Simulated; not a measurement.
# Relaxation around Al on the Li site in LiF

Al on the Li site in LiF, a crystal with space group Fm3̄m: neutral, in a supercell of 54 atoms. The atoms were relaxed with PBEsol.

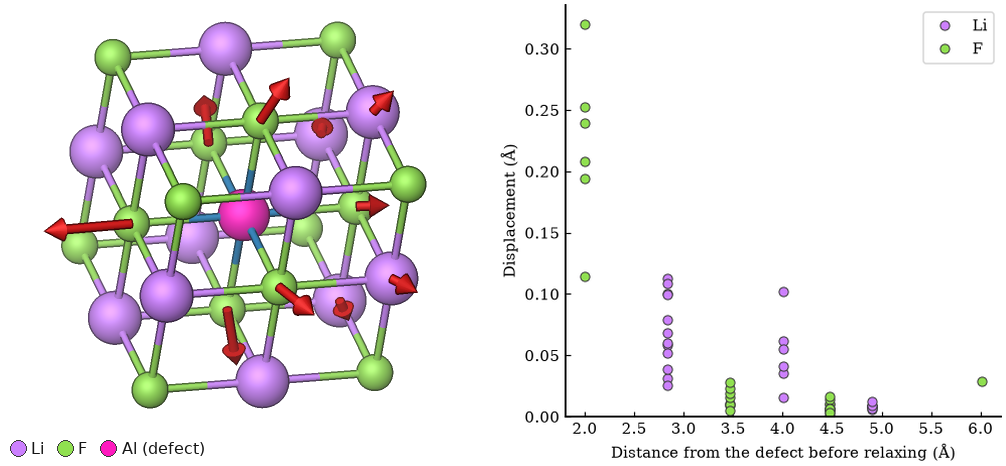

Left: the surroundings of the defect before relaxing, with arrows 5 times as long as the displacements. Right: how far each other atom moves.

The nearest neighbours of the Al atom are six F. Their distance from it grows from 2.00 to 2.22 Å on average. They don't all do so alike: afterwards they lie between 2.07 and 2.37 Å away. The largest displacement of another atom is 0.32 Å; beyond 4.2 Å, half the shortest distance between a defect and its periodic image, no atom moves by more than 0.03 Å.

The run (relaxation of atoms, PBEsol, Li26AlF27, 54 atoms, k-mesh 1×1×1, cutoff 420 eV) took 52 s on 4 threads of Arm Neoverse V1, shared host.
